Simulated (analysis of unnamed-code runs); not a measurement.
# Levels of Rh_Cl(2) in a monolayer of RhCl₃

Rh on a Cl site (Rh_Cl(2)) in a single layer of RhCl₃, cut from the C2/m crystal, in a cell of 32 atoms before the defect (PBEsol). Dots mark filled levels, two electrons each. The number in brackets tells inequivalent sites apart, in the order of the run's input.

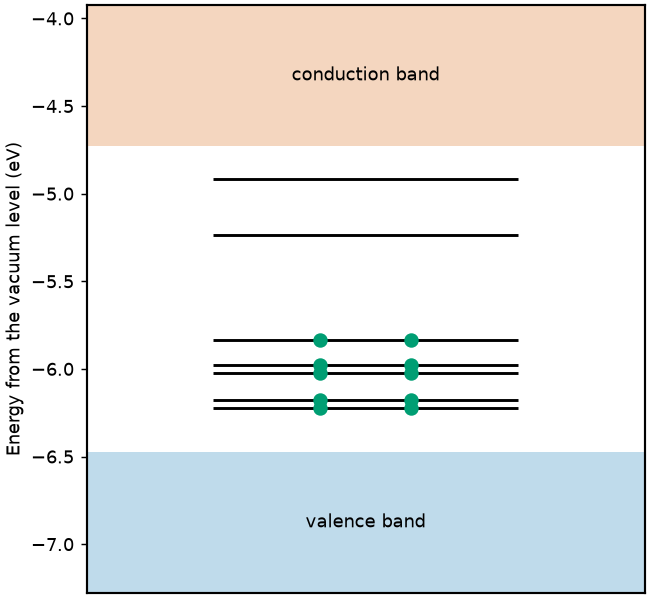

The host's gap runs from 6.48 to 4.73 eV below the vacuum, so it is 1.75 eV wide. PBEsol makes the gap too small as a rule. More than 0.15 eV from its edges the defect has five filled levels, 0.25 eV, 0.30 eV, 0.46 eV, 0.50 eV and 0.64 eV above the valence edge, and two empty ones, 1.24 eV and 1.56 eV above the valence edge. The neutral defect costs 7.34 eV under Cl-rich and 3.46 eV under Rh-rich conditions. A state with 2 μB lies only 0.14 eV higher, so which of them is lowest can hang on the functional. Two more levels (one filled and one empty) lie closer to the band edges and are left out, since in such a cell they can't be told from the host's. The layer was cut from the bulk crystal; whether it can stand alone isn't tested. These are one-particle levels of the neutral defect at the zone centre; they show where charge could go, not at which Fermi level the charge changes.

Values given without a source come from calculations.

Measured cost of this study's runs, whether or not they are used above (cutoff 420 eV), all on 4 threads of Arm Neoverse V1, shared host:

| run | level | formula | atoms | k-mesh | wall time |
| --- | --- | --- | --- | --- | --- |
| cell relaxation | PBEsol | RhCl3 | 8 | 7×7×1 | 59 s |
| SCF | PBEsol | RhCl3 | 32 | 1×1×1 | 6.2 s |
| relaxation of atoms | PBEsol | RhCl3 | 32 | 1×1×1 | 32 s |
| SCF and bands | PBEsol | RhCl3 | 8 | 2×2×1 | 27 s |
| relaxation of atoms | PBEsol | Rh9Cl23 | 32 | 1×1×1 | 3.6 min |
| relaxation of atoms | PBEsol, spin-polarised | Rh9Cl23 | 32 | 1×1×1 | 4.9 min |
| SCF | PBEsol | Rh9Cl23 | 32 | 1×1×1 | 39 s |
| SCF | PBEsol, spin-polarised | Rh9Cl23 | 32 | 1×1×1 | 1.7 min |
